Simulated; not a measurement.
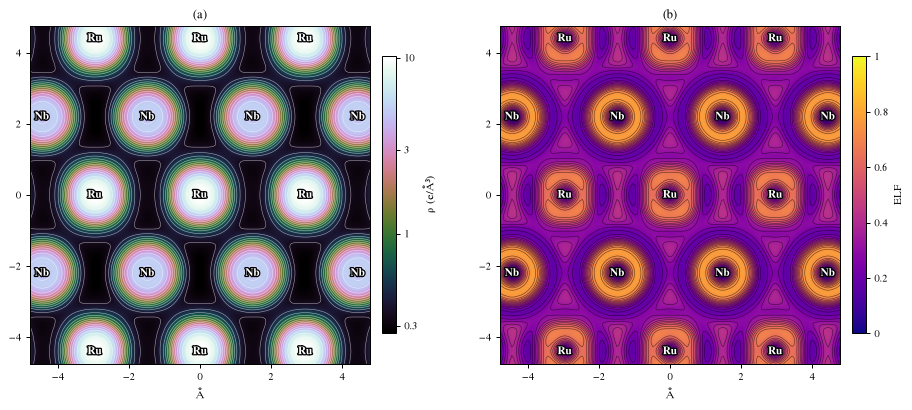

NbRu. (a) valence electron density; (b) ELF on the (011̄) plane of the conventional cell.

Space group P4/mmm; computed pressure about 30 GPa in this cell.

Theory: Kohn-Sham DFT of a periodic cell, r2SCAN, built-in PAW.

**Interpret the plot.**

- Atoms in the plane: Ru and Nb.
- Nb–Ru (2.65 Å): ρ is about 0.4 e/Å³ halfway; the ELF is about 0.25 at the midpoint; no localised pair shows between them.
- Ru–Ru (2.96 Å): ρ is about 0.32 e/Å³ halfway; the ELF is about 0.40 at the midpoint.
- Nb–Nb (2.96 Å): ρ is about 0.27 e/Å³ halfway; the ELF is about 0.25 at the midpoint: no shared electron pair shows on this line.
- Between the atoms the lowest density in this plane is 0.27 e/Å³.
- The features right at Ru and Nb lie inside the PAW spheres, where the map follows smoothed inner orbitals and isn't to be read closely.

**Does the calculation make it a metal, or give it a gap?**

It is gapless in this calculation (a metal or semimetal).

The r2SCAN cell relaxation behind this (2 atoms in its input) took 12 s on 2 threads of Intel Xeon 6975P-C (Granite Rapids), with a peak memory of 0.49 GiB. The host was shared, and the program was a development build.
